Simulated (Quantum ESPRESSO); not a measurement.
## ZnSe (Stilleite): heat capacity C_V against temperature, fitted and tested on a withheld row

System: ZnSe (Stilleite), 1 Zn and 1 Se in the cell, space group F-43m. Cell as run: a = 3.936, b = 3.936, c = 3.936 Å, angles 60.0, 60.0, 60.0°, 2 atoms. From the study “ZnSe (Stilleite): from the cell to the phonon bands”.

Method: DFT LDA, scalar-relativistic, plane waves, JTH PAW pseudopotentials (Quantum ESPRESSO 7.5). Settings shared by all rows: cutoff 50 Ry, 8×8×8 k-mesh, fixed occupations, 4×4×4 q-mesh, acoustic sum rule “simple”, DOS mesh 14×14×14. These are harmonic frequencies at zero temperature: anharmonic shifts and linewidths and thermal expansion are left out.

Harmonic thermodynamic functions per atom, summed over the density of states scaled to three modes an atom; melting is ignored.

The table, with one value held back:

| temperature (K) | heat capacity C_V (J/mol-atom/K) |
| --- | --- |
| 0 | 0.00 |
| 50 | 7.89 |
| 100 | 16.05 |
| 200 | 21.98 |
| 300 | 23.54 |
| 400 | ? |
| 500 | 24.42 |
| 600 | 24.58 |
| 700 | 24.68 |
| 800 | 24.74 |
| 900 | 24.78 |
| 1000 | 24.81 |

**Question.** Fit the rows given and predict the heat capacity C_V at temperature = 400 K.

**Law.** At high temperature the harmonic heat capacity approaches 3R as C_V = 3R (1 − Θ²/20T² + b/T⁴), a parabola in 1/T², with Θ the second-moment Debye temperature. Only rows above 0.85 × 3R are used. In symbols, C_V = c0 + c1 w + c2 w², w = 10⁴/T², with heat capacity C_V in J/mol-atom/K.

**Fit.** Least squares on 8 rows gives c0 = 24.9443, c1 = -13.2698 and c2 = 5.6509.

| temperature (K) | w | computed | fit | computed − fit |
| --- | --- | --- | --- | --- |
| 200 | 0.25 | 21.98 | 21.980 | 0.000 |
| 300 | 0.11111 | 23.54 | 23.540 | 0.000 |
| 500 | 0.04 | 24.42 | 24.423 | -0.003 |
| 600 | 0.027778 | 24.58 | 24.580 | 0.000 |
| 700 | 0.020408 | 24.68 | 24.676 | 0.004 |
| 800 | 0.015625 | 24.74 | 24.738 | 0.002 |
| 900 | 0.012346 | 24.78 | 24.781 | -0.001 |
| 1000 | 0.01 | 24.81 | 24.812 | -0.002 |

The intercept, 24.94, stands against 3R = 24.94 J/(mol K). From the linear term, Θ = √(−20 × 10⁴ c1 / c0) = 326 K.

**Prediction.** At temperature = 400 K, w = 0.0625, so the law predicts 24.137 J/mol-atom/K. The computed value is 24.14 J/mol-atom/K, within one unit of its last digit of the prediction. The row lies between fitted rows, so this is an interpolation. The miss is of the size of the rounding of the printed values.

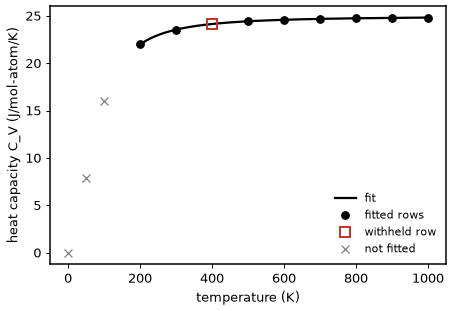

The rows, the fitted law and the withheld row.

Wall times in the study that this comes from, which may hold more runs than are used here (LDA, ZnSe, 2 atoms, k-mesh 8×8×8, cutoff 50 Ry), on shared hosts:

| program | run | q-mesh | hardware | wall time |
| --- | --- | --- | --- | --- |
| Quantum ESPRESSO's pw.x | SCF | – | 4 MPI ranks of Intel Xeon 6975P-C (Granite Rapids) | 5.4 s |
| Quantum ESPRESSO's ph.x | phonons by linear response | 4×4×4 | 4 MPI ranks of Intel Xeon 6975P-C (Granite Rapids) | 23 min |
| Quantum ESPRESSO's matdyn.x | phonon density of states | 4×4×4 | 1 thread of Intel Xeon 6975P-C (Granite Rapids) | 5 s |

Each time is that of one step. Some steps read the files of earlier runs, which need not all be listed here.

[Hosts, paths, dates, database ids (printed as entryN), source tags and the programs' standing remarks are cut or masked in the printed files.]
